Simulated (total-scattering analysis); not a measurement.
# Simulated diffraction from glassy 53SiO₂–47K₂O (mol %)

300 atoms of glassy 53SiO₂–47K₂O (mol %) at 300 K were simulated by classical molecular dynamics, Morse and Coulomb pair potential with partial charges (Pedone, Malavasi, Menziani, Cormack and Segre, J. Phys. Chem. B 110, 11780 (2006)). The density is 2.38 g/cm³. All curves are averages over 8.0 ps. How it was made: 300 atoms placed at random at 2.36 g/cm³, melted at 3500 K for 8 ps, cooled at 200 K/ps. So fast a quench leaves no time for crystals.

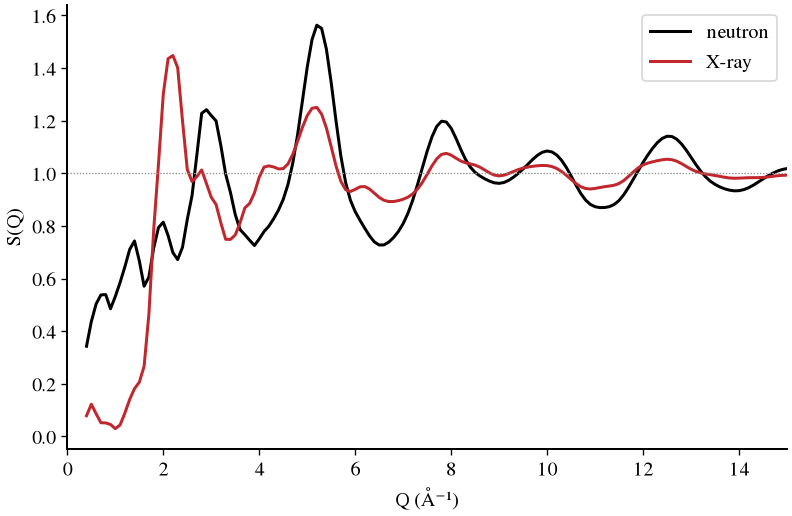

The X-ray curve is highest at Q = 2.20 Å⁻¹ (S ≈ 1.4), the neutron curve at 5.23 Å⁻¹ (S ≈ 1.6). The two differ because they weigh the pairs of atoms differently: K–K counts for 23 % with X-rays (at Q = 0, by the numbers of electrons) and 6 % with neutrons, O–O for 11 % and 37 %. A peak at 2.20 Å⁻¹, the first clear one of the X-ray curve, means a repeat length of 2π/2.20 = 2.86 Å.

Run time: 25 s on 1 thread of Arm Neoverse V1, shared host (LAMMPS, dynamics of 19637 steps in all, K94Si53O153, 300 atoms).
